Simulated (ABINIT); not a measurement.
# Electron bands of Li₃BrO

Li₃BrO (space group Pm3̄m, No. 221), a = 3.949 Å. The plot shows bands computed with LDA in ABINIT (a plane-wave cutoff of 980 eV). Dots are the computed points. Zero is the top of the valence band.

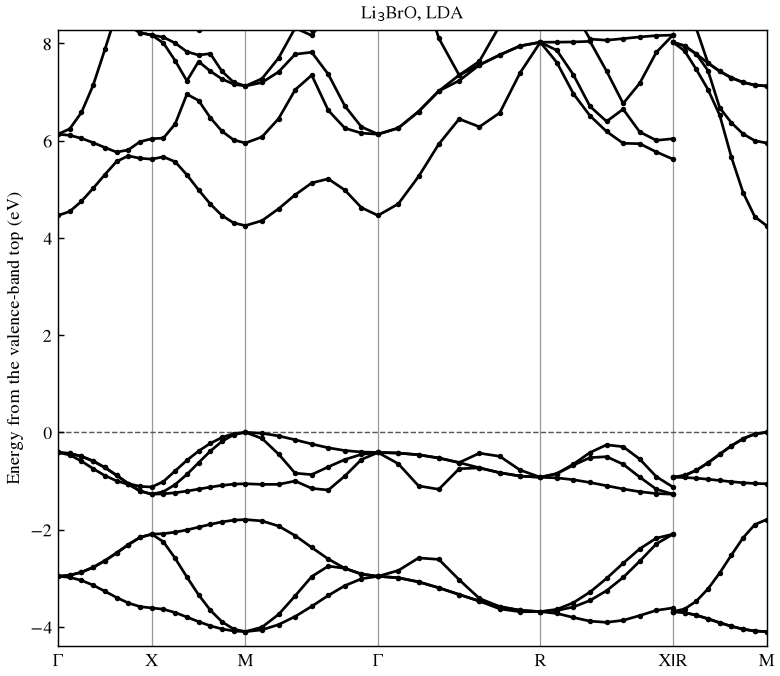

Both band edges lie at M on this path. The gap is 4.25 eV and direct on this path, to within 0.01 eV. The top valence bands (3 of them) reach down to −1.3 eV. A gap of 0.5 eV parts them from the next set. Gaps from LDA tend to fall short of measured ones, often by a third or more. Spin–orbit coupling isn't included. The run says nothing on whether this crystal structure is the stable one.

Measured cost of this study's runs, whether or not they are used above (ABINIT, LDA, Li3BrO, 5 atoms, cutoff 36 Ha), all on 4 MPI ranks of Intel Xeon Platinum 8488C (Sapphire Rapids), shared host:

| run | k-mesh | wall time |
| --- | --- | --- |
| SCF | 6×6×6 | 13 s |
| bands | – | 16 s |

Each time is that of one step. Some steps read the files of earlier runs, which need not all be listed here.
